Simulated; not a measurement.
**Geometry relaxation of Tl**

The run: geometry relaxation of Tl (P6₃/mmc, 8 atoms in the cell). Method and program: DFT PBEsol, scalar-relativistic, plane waves, PAW, no spin polarisation.

The structure derives from a Materials Project entry. It belongs to a series of runs on one base structure; here: 8 of 8 Cu sites taken by Tl, cell and atoms relaxed. Figures and captions count atoms from 1; the log counts them from 0 in places.

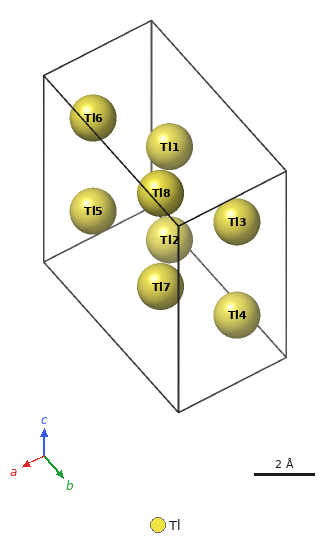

Figure 1. The input geometry (spheres-only view of the cell of the calculation, seen at an oblique angle; atoms are numbered from 1 in the order of the input).

## Results in brief

| quantity | value |
| --- | --- |
| outcome | converged |
| space group (tolerance 0.01 Å) | P6₃/mmc (194) |
| electrons treated | 104 |
| free energy | −90365.4159 eV |
| Fermi energy | 10.202 eV |
| gap on the k-point mesh | none (metallic) |
| pressure | −0.01 GPa |
| final volume | 229.41 Å³ |
| largest force (length of the vector) at the end | under 0.001 eV/Å |
| final cell | a = 5.343 Å, b = 7.041 Å, c = 7.041 Å, α = 120.00°, β = 90.00°, γ = 90.00° |
| hardware | 1 thread of Arm Neoverse V2, 24 GiB of memory available, shared host |
| wall time | 58 s |
| peak memory | 0.64 GiB |

## Remarks

Spin–orbit coupling is left out, which matters for Tl.

## Input
```yaml
crystal:
  lattice:
    - [0.0, 0.0, 5.3432077468]
    - [3.5205270696, 6.097731754, 0.0]
    - [-7.0410541392, 0.0, 0.0]
  atoms:
    - { symbol: Tl, position: [0.25, 0.3333333333, 0.6666666667] }
    - { symbol: Tl, position: [0.25, 0.3333333333, 0.1666666667] }
    - { symbol: Tl, position: [0.25, 0.8333333333, 0.6666666667] }
    - { symbol: Tl, position: [0.25, 0.8333333333, 0.1666666667] }
    - { symbol: Tl, position: [0.75, 0.1666666667, 0.3333333333] }
    - { symbol: Tl, position: [0.75, 0.1666666667, 0.8333333333] }
    - { symbol: Tl, position: [0.75, 0.6666666667, 0.3333333333] }
    - { symbol: Tl, position: [0.75, 0.6666666667, 0.8333333333] }
basis:
  ecutwfc: 420
kpoints:
  mp_grid: { grid: [8, 6, 6] }
hamiltonian:
  xc: pbesol
scf:
  occupations: { method: gaussian, width: 0.1 }
output:
  forces: true
  stress: true
  eigenvalues: true
  write_density: true
  write_potential: true
  elf: true
  volumetric_format: npy
relax:
  adjacent_minimum: "off"
  f_tol: 0.015
  max_steps: 60
  cell: { stress_tol: 0.15 }
```

Launch command:
```bash
dft run input.yaml --threads 1 --pin off --max-ram 2560MiB --backend cpu --events-out ev --progress --plain --runs-dir out
```

## Output
```
Engine: dft, aarch64-unknown-linux-gnu
Pseudopotentials: kind: paw
Pseudopotential: Tl, paw, valence charge 13, recommended cutoff 420 eV (normal), Tl.paw
Functional definition: PBEsol
  exchange = pbesol_x
  correlation = pbesol_c
Crystal: 8 atoms, lattice volume = 229.408 Å³
Basis set: ecut = 420 eV, 4463 PW (Γ), exchange–correlation on 72×96×96 points (8 copies of the dense FFT grid, shifted against one another)
Bands: 63, of which v1, the nominal top of the filled ones, is band 52 counted from 1 (51 counted from 0)
Symmetry: 96 space group operations
Space group: P63/mmc (ITA 194), of the structure as read, at distance tolerance 6.1e-5 Å
k-points: 35 of 288
Non-local potential: Tl, projectors of the file, l = 0: 2, l = 1: 2, l = 2: 2, l = 3: 1
PAW form: soft (Blöchl's): semilocal exchange-correlation on the pseudo side does not see the compensation charge
PAW frozen core: Tl, regenerated for the run's functional, and the local potential with it (the file was generated under x = pbe(κ = 0.804, μ = 0.2195149727645171), c = pbe(β = 0.06672455060314922))
PAW one-centre angular grid: Tl, 590 points (default); XC on 64 Gauss nodes
Initial density: superposition of atomic densities (neutral atoms: chi_scale 0, normalization atom), corrected by the library's trained network
Initial wavefunctions: pseudopotential atomic-orbital guess
Functional: x = pbesol(κ = 0.804, μ = 0.12345679012345678), c = pbesol(β = 0.046)
SCF iter   1: F=—  HF=-90365.424730 eV  |F-HF|=—  |Δ(HF+E_count)|=         —  Δρ=2.55e-3  dr2=1.75e-2  ethr=1.77e-3  ⟨swp⟩=6.0  Hψ=8849  notcnv=0  defer=5
preconditioner: auto → Kerker (q_TF=auto, 2.391 Å⁻¹)  [metal: Δε(μ)=0.006 eV  Ē_g=12.446 eV  σ=0.100 eV  W_gap=0.03  n_scr=58 (ndim 8)  ℏωp=25.0 eV  f_vac=0.000  D(μ)=2.49/eV (n_scr^D=8)]
SCF iter   2: F=—  HF=-90365.417203 eV  |F-HF|=—  |Δ(HF+E_count)|=   7.53e-3  Δρ=1.11e-3  dr2=3.83e-3  ethr=1.68e-5  ⟨swp⟩=2.8  Hψ=4394  notcnv=0  defer=8
SCF iter   3: F=—  HF=-90365.415790 eV  |F-HF|=—  |Δ(HF+E_count)|=   1.41e-3  Δρ=2.70e-4  dr2=1.72e-4  ethr=3.69e-6  ⟨swp⟩=2.0  Hψ=3717  notcnv=0  defer=8
SCF iter   4: F=—  HF=-90365.415777 eV  |F-HF|=—  |Δ(HF+E_count)|=   1.24e-5  Δρ=4.71e-5  dr2=4.44e-6  ethr=1.65e-7  ⟨swp⟩=2.7  Hψ=3907  notcnv=0  defer=8
SCF iter   5: F=—  HF=-90365.415949 eV  |F-HF|=—  |Δ(HF+E_count)|=   1.72e-4  Δρ=1.02e-5  dr2=2.05e-7  ethr=4.27e-9  ⟨swp⟩=2.0  Hψ=2326  notcnv=0  defer=8
SCF iter   6: F=-90365.415949 eV  HF=-90365.415949 eV  |F-HF|=3.14e-9  |Δ(HF+E_count)|=   1.11e-7  Δρ=1.87e-6  dr2=7.00e-9  ethr=9.62e-11  ⟨swp⟩=11.3  Hψ=13320  notcnv=0
SCF 1 converged in 6 iterations: F = -90365.415949 eV  dr2 = 7.00e-9
  greatest PAW one-centre occupation: 0.962 electrons in one spin orbital (limit 2), on the Tl atom at site 7 (counted from 0), in its partial waves of l = 2
relax step   1: F+E_penalty+E_count = -90365.41594928 eV  Δ(F+E_penalty+E_count) = +0.000e0 eV  max|allowed force component| = 1.023e-17 eV/Å  Δτ_max = 0.0000 Å  P = -0.009 GPa  Ω = 229.408 Å³  (6 SCF iters, dr2 threshold 1.00e-7 eV, accepted)
Initial density: handed on by an earlier stage of this run
Initial wavefunctions: pseudopotential atomic-orbital guess (no wavefunctions were taken with the density)
iter 1 solved again at ethr=1.18e-8 eV; its pass at ethr=3.10e-3 eV (dr2=1.23e-5 eV) is discarded
SCF iter   1: F=—  HF=-90365.415775 eV  |F-HF|=—  |Δ(HF+E_count)|=         —  Δρ=1.87e-6  dr2=6.86e-9  ethr=1.18e-8  ⟨swp⟩=3.3  Hψ=14911  notcnv=0
preconditioner: auto → Kerker (q_TF=auto, 2.391 Å⁻¹)  [metal: Δε(μ)=0.013 eV  Ē_g=12.492 eV  σ=0.100 eV  W_gap=0.07  n_scr=58 (ndim 8)  ℏωp=25.0 eV  f_vac=0.000  D(μ)=2.48/eV (n_scr^D=8)]
SCF iter   2: F=—  HF=-90365.415949 eV  |F-HF|=—  |Δ(HF+E_count)|=   1.74e-4  Δρ=1.26e-6  dr2=3.32e-9  ethr=6.60e-12  ⟨swp⟩=2.1  Hψ=4049  notcnv=0
SCF iter   3: F=-90365.415949 eV  HF=-90365.415949 eV  |F-HF|=5.82e-11  |Δ(HF+E_count)|=   1.67e-9  Δρ=3.68e-7  dr2=2.38e-10  ethr=1.00e-12  ⟨swp⟩=5.6  Hψ=11497  notcnv=0
SCF 2 converged in 3 iterations: F = -90365.415949 eV  dr2 = 2.38e-10
relax step   2: F+E_penalty+E_count = -90365.41594928 eV  Δ(F+E_penalty+E_count) = -5.821e-10 eV  max|allowed force component| = 1.149e-17 eV/Å  Δτ_max = 0.0000 Å  P = -0.009 GPa  Ω = 229.408 Å³  stress off target by 6.82e-2 GPa  SCF on the basis re-selected at this cell (its energy is not comparable with the rows above)  (3 SCF iters)
```

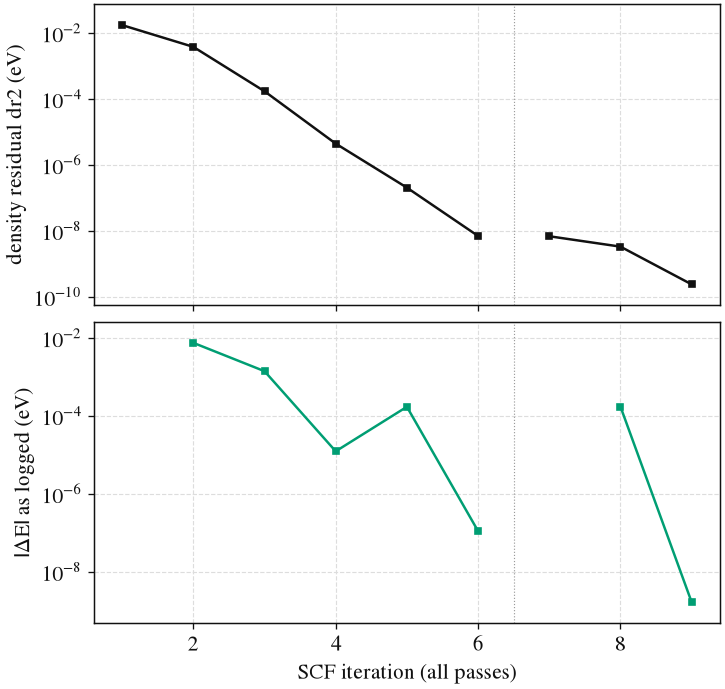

Figure 2. Convergence of the self-consistent field: density residual dr2 and size of the energy change against the SCF iteration. The dotted lines part the SCF passes of the relaxation: geometry steps, rejected trials and re-solves on a re-selected basis. The passes take 6 and 3 iterations.

```
basis re-selected at this cell: Δ(F+E_penalty+E_count) = -5.821e-10 eV, ΔP = -0.000 GPa vs the last step (what re-selecting the basis moved, of the pressure what is left beyond the Pulay correction that the steps carried, after the strain that the cell walked since its last selection, with what the two solves' SCF thresholds leave and, on support functions, any second-order correction that the steps lacked; it is no measure of the basis error at this ecutwfc). This SCF's stress stands 6.82e-2 GPa from its target on what of the cell is left free (relax.cell.stress_tol is 1.50e-1 GPa) and its largest allowed force component is 1.15e-17 eV/Å (relax.f_tol is 1.50e-2 eV/Å): within both
SCF converged after 3 iterations
Free energy (F): -90365.415949 eV
Harris-Foulkes:  -90365.415949 eV  (|F-HF|=5.82e-11)
Internal energy: -90365.403540 eV  (E = F + TS)
E sigma→0 (E₀):  -90365.409745 eV
Entropy (-TS):   -0.012409 eV (-1.551 meV/atom)
Fermi energy:    10.202438 eV
--- Per-component energies (eV) ---
  E_band       = 45.032566
  E_kinetic    = 2668.786983
  E_local      = -7027.661418  (includes V_loc(G=0)·N_el)
  E_nonlocal   = 2553.034477
  E_hartree    = 2588.832255
  E_xc         = -1831.317387
  E_vxc        = -1139.013246  (∫ρ·V_xc dr)
  E_paw        = -80138.953493  (= ΣΔE_a)
  E_vpaw       = -2187.780405  (= ΣTr[D̂ρ^β])
  E_aug_tail   = 0.000275  (compensation charges beyond the density's cutoff)
  E_ewald      = -9178.431352
  E_core_change = 0.306120  (= ΣΔE_core)
  E_smearing   = -0.012409  (= −TS)
  E_closure    = 0.000000  (closes the sum)
  Σ components = -90365.415949   (vs F -90365.415949, Δ=0.00e0)
--- Forces (eV/Å), atoms counted from 1 ---
  atom   1  Tl     0.00000000     0.00000000     0.00000000
  atom   2  Tl     0.00000000    -0.00000000     0.00000000
  atom   3  Tl     0.00000000    -0.00000000     0.00000000
  atom   4  Tl     0.00000000    -0.00000000    -0.00000000
  atom   5  Tl    -0.00000000     0.00000000     0.00000000
  atom   6  Tl     0.00000000     0.00000000     0.00000000
  atom   7  Tl    -0.00000000    -0.00000000    -0.00000000
  atom   8  Tl     0.00000000     0.00000000     0.00000000
  max |Σ_I F_I| component: 1.73e-17 eV/Å
--- Stress (GPa, compression-positive) ---
        0.021299      -0.000000       0.000000
       -0.000000       0.021299      -0.000000
        0.000000      -0.000000      -0.068180
  P = ⅓ Tr σ = -0.0085 GPa (-0.085 kbar)
--- Band table (eV; the first three rows and the last of 35) ---
  k-point 0: bands = ["-1.6780", "-1.6780", "-1.6780", "-1.5703", "-1.5499", "-1.5499", "-1.5499", "-1.4373", "-1.4373", "-1.4373", "-1.4281", "-1.4281", "-1.4281", "-1.3047", "-1.3047", "-1.2823", "-1.2629", "-1.2629", "-1.2413", "-1.2413", "-1.1183", "-1.1183", "-1.1183", "-1.1159", "-1.1159", "-1.1159", "-0.9098", "-0.9098", "-0.9098", "-0.9045", "-0.9045", "-0.9045", "-0.8520", "-0.8520", "-0.8402", "-0.8402", "-0.8402", "-0.7788", "-0.7788", "-0.7788", "0.1381", "4.1894", "4.1894", "4.1894", "5.3405", "5.3405", "5.3405", "5.5897", "7.5140", "9.7564", "9.7564", "9.7564", "11.0736", "11.0736", "11.0736", "11.5542", "11.5542", "11.5542", "13.6051", "13.6051", "13.6051", "14.0710", "14.0710"]
  k-point 1: bands = ["-1.6623", "-1.6445", "-1.6445", "-1.5637", "-1.5637", "-1.5512", "-1.5272", "-1.4272", "-1.4179", "-1.4122", "-1.4122", "-1.4072", "-1.4072", "-1.3470", "-1.2782", "-1.2772", "-1.2770", "-1.2412", "-1.2364", "-1.2168", "-1.1326", "-1.1235", "-1.1235", "-1.1198", "-1.1198", "-1.1052", "-0.9817", "-0.9817", "-0.9362", "-0.9314", "-0.8788", "-0.8748", "-0.8748", "-0.8699", "-0.8547", "-0.8547", "-0.8448", "-0.7830", "-0.7830", "-0.7822", "0.2660", "3.3222", "3.9555", "3.9555", "5.6638", "5.6912", "5.6912", "6.1222", "7.6799", "9.4212", "9.6229", "9.6229", "10.9264", "11.4052", "11.4052", "11.4754", "11.4754", "12.0158", "13.0714", "13.0714", "13.7686", "14.3189", "14.3189"]
  k-point 2: bands = ["-1.6193", "-1.5828", "-1.5828", "-1.5537", "-1.5537", "-1.5288", "-1.4667", "-1.3987", "-1.3930", "-1.3805", "-1.3805", "-1.3771", "-1.3673", "-1.3673", "-1.3203", "-1.3128", "-1.2421", "-1.2054", "-1.1727", "-1.1716", "-1.1485", "-1.1419", "-1.1419", "-1.1203", "-1.1203", "-1.0724", "-1.0606", "-1.0606", "-1.0057", "-1.0049", "-0.9488", "-0.9445", "-0.9262", "-0.9262", "-0.8495", "-0.8495", "-0.8275", "-0.7922", "-0.7916", "-0.7916", "0.6557", "2.2179", "3.6572", "3.6572", "5.8852", "6.2394", "6.2394", "6.5188", "8.1613", "9.6205", "9.6205", "9.8779", "9.9787", "11.2329", "11.2329", "11.3406", "11.3406", "13.0724", "13.0724", "13.6950", "13.8521", "14.2444", "14.8906"]
  k-point 34: bands = ["-1.5201", "-1.5201", "-1.4950", "-1.4950", "-1.4950", "-1.4950", "-1.4950", "-1.4950", "-1.2960", "-1.2960", "-1.2960", "-1.2960", "-1.2960", "-1.2960", "-1.2667", "-1.2667", "-1.2202", "-1.2202", "-1.2202", "-1.2202", "-1.2202", "-1.2202", "-1.1441", "-1.1441", "-1.1084", "-1.1084", "-1.0748", "-1.0748", "-1.0748", "-1.0748", "-1.0748", "-1.0748", "-0.8845", "-0.8845", "-0.8845", "-0.8845", "-0.8845", "-0.8845", "-0.8554", "-0.8554", "3.2182", "3.2182", "3.2182", "3.2182", "3.2182", "3.2182", "5.9783", "5.9783", "9.1034", "9.1034", "10.3668", "10.3668", "12.0386", "12.0386", "12.0386", "12.0386", "12.0386", "12.0386", "14.2939", "14.2939", "14.2939", "14.2939", "14.2939"]
--- Relaxed structure (1 steps of the walk, 1 accepted, 1 SCFs on fresh bases) ---
  F+E_penalty+E_count = -90365.41594928 eV   max|allowed force component| = 1.149e-17 eV/Å   (the final SCF, on the basis selected at the relaxed cell)
  cell:  # Å, volume = 229.4077 Å³
    - [0.0, 0.0, 5.3432077468]
    - [3.520527069609014, 6.0977317539843865, 0.0]
    - [-7.041054139218028, 0.0, 0.0]
  atoms:
    - { symbol: Tl, position: [0.24999999999999997, 0.3333333333333334, 0.6666666666666665] }
    - { symbol: Tl, position: [0.24999999999999997, 0.3333333333333334, 0.16666666666666669] }
    - { symbol: Tl, position: [0.24999999999999997, 0.8333333333333334, 0.6666666666666665] }
    - { symbol: Tl, position: [0.24999999999999997, 0.8333333333333334, 0.16666666666666663] }
    - { symbol: Tl, position: [0.7499999999999999, 0.16666666666666666, 0.3333333333333333] }
    - { symbol: Tl, position: [0.7499999999999999, 0.16666666666666666, 0.8333333333333334] }
    - { symbol: Tl, position: [0.7499999999999999, 0.6666666666666666, 0.33333333333333337] }
    - { symbol: Tl, position: [0.7499999999999999, 0.6666666666666666, 0.8333333333333335] }
```

## Trajectory as extended XYZ (Å, eV, eV/Å), 2 frames, from step=1 to step=2
```
8
Lattice="0.0000 0.0000 5.3432 3.5205 6.0977 0.0000 -7.0411 0.0000 0.0000" Properties=species:S:1:pos:R:3:forces:R:3 step=1 energy=-90365.41595 pressure_GPa=-0.01
Tl   -3.5205    2.0326    1.3358    0.0000   0.0000   0.0000
Tl    0.0000    2.0326    1.3358    0.0000   0.0000   0.0000
Tl   -1.7603    5.0814    1.3358    0.0000   0.0000   0.0000
Tl    1.7603    5.0814    1.3358    0.0000   0.0000   0.0000
Tl   -1.7603    1.0163    4.0074    0.0000   0.0000   0.0000
Tl   -5.2808    1.0163    4.0074    0.0000   0.0000   0.0000
Tl    0.0000    4.0652    4.0074    0.0000   0.0000   0.0000
Tl   -3.5205    4.0652    4.0074    0.0000   0.0000   0.0000
8
Lattice="0.0000 0.0000 5.3432 3.5205 6.0977 0.0000 -7.0411 0.0000 0.0000" Properties=species:S:1:pos:R:3:forces:R:3 step=2 energy=-90365.41595 pressure_GPa=-0.01
Tl   -3.5205    2.0326    1.3358    0.0000   0.0000   0.0000
Tl    0.0000    2.0326    1.3358    0.0000   0.0000   0.0000
Tl   -1.7603    5.0814    1.3358    0.0000   0.0000   0.0000
Tl    1.7603    5.0814    1.3358    0.0000   0.0000   0.0000
Tl   -1.7603    1.0163    4.0074    0.0000   0.0000   0.0000
Tl   -5.2808    1.0163    4.0074    0.0000   0.0000   0.0000
Tl    0.0000    4.0652    4.0074    0.0000   0.0000   0.0000
Tl   -3.5205    4.0652    4.0074    0.0000   0.0000   0.0000
```

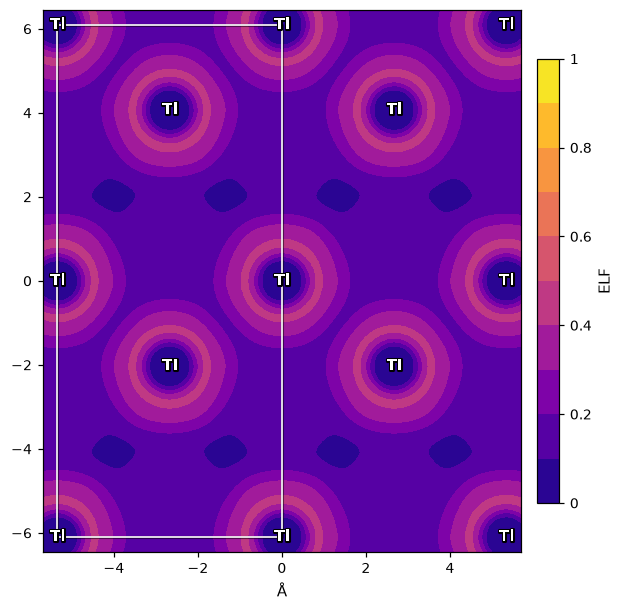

Figure 3. ELF on the (011) plane of the calculation cell. The section cuts through Tl sites. Tl–Tl (3.36 Å): the ELF is about 0.15 at the midpoint (no shared electron pair). The fields are those of the smooth PAW valence density.

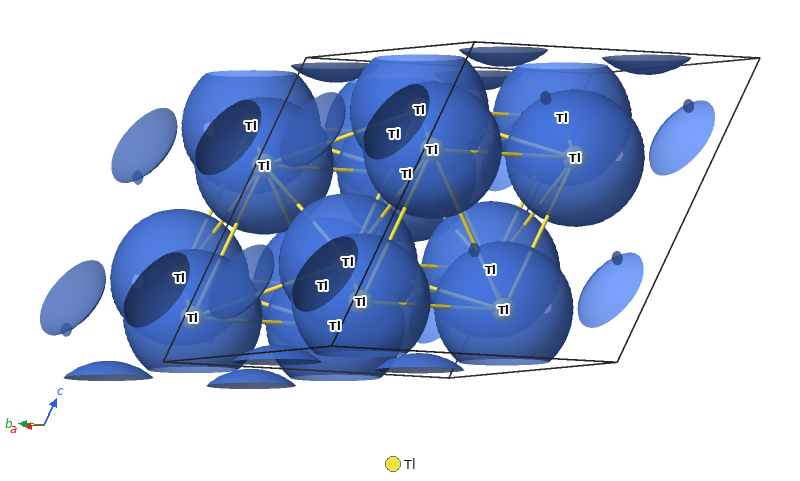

Figure 4. Isosurface of the valence pseudo-density at 0.2 e/Å³ (blue), seen at an oblique angle. Sticks mark near contacts. The outline is the calculation cell. At this value the density breaks into separate islands; it holds about 85 % of the electrons treated as valence (semicore included). It is pinched off along the Tl–Tl (3.36 Å) and Tl–Tl (3.52 Å) contacts. On the grid the lowest density along these lines, outside the cores, is 0.13 e/Å³ (Tl–Tl, 3.36 Å) and 0.1 e/Å³ (Tl–Tl, 3.52 Å).
